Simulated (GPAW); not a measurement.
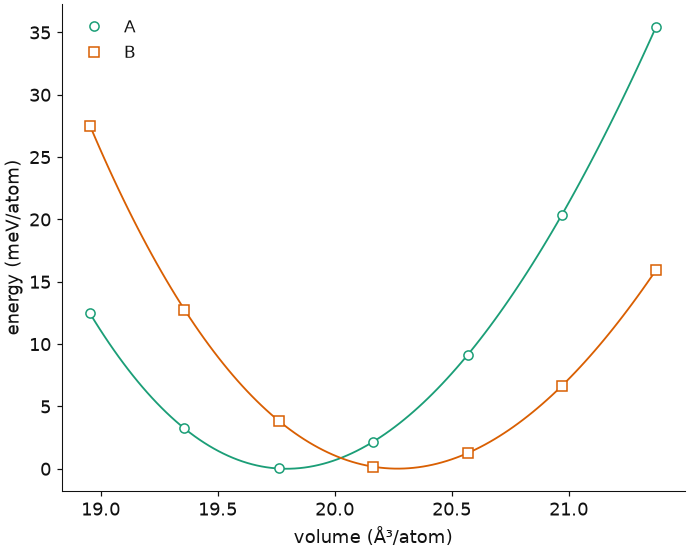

The figure compares two calculations of the energy against volume, each curve from its own zero. The first is for Si, space group Fd-3m (No. 227).

The cell holds 2 atoms.

How it was computed, with GPAW 26.7.0: PAW DFT in plane waves, on a grid or in atomic orbitals, no spin polarisation; energies at scaled volumes of the given cell, shape and fractions fixed, counted from the fit's minimum, third-order Birch-Murnaghan fit. Level: M06-L.

- k mesh: 8×8×8
- occupations: Fermi–Dirac
- smearing width: 0.05 eV
- potentials: GPAW PAW data sets (gpaw data 1.2.1)
- wave cutoff: 600 eV
- program settings: basis pw

In the second, the level changes from M06-L to C09-vdW.

Question: Which of A and B is the second calculation, and what did the change do?

Answer: B. The equilibrium volume rises from 19.79 to 20.27 Å³/atom (+2.4 %) and the bulk modulus falls from 104 to 93 GPa (−11 %).

For M06-L, limits of the calculation: the fit and the printed pressures don't fully agree, or the minimum lies near the end of the range.

V0 and the bulk modulus come from third-order Birch–Murnaghan fits.

Wall time of the runs with 2 atoms in the input: C09-vdW equation of state, 73 s on one thread of Intel Xeon Platinum 8488C (Sapphire Rapids); M06-L equation of state, 10 min on one thread of Intel Xeon Platinum 8259CL (Skylake/Cascade Lake). The times give a sense of scale, and aren't a controlled comparison. The hosts were shared, so the times are rough.
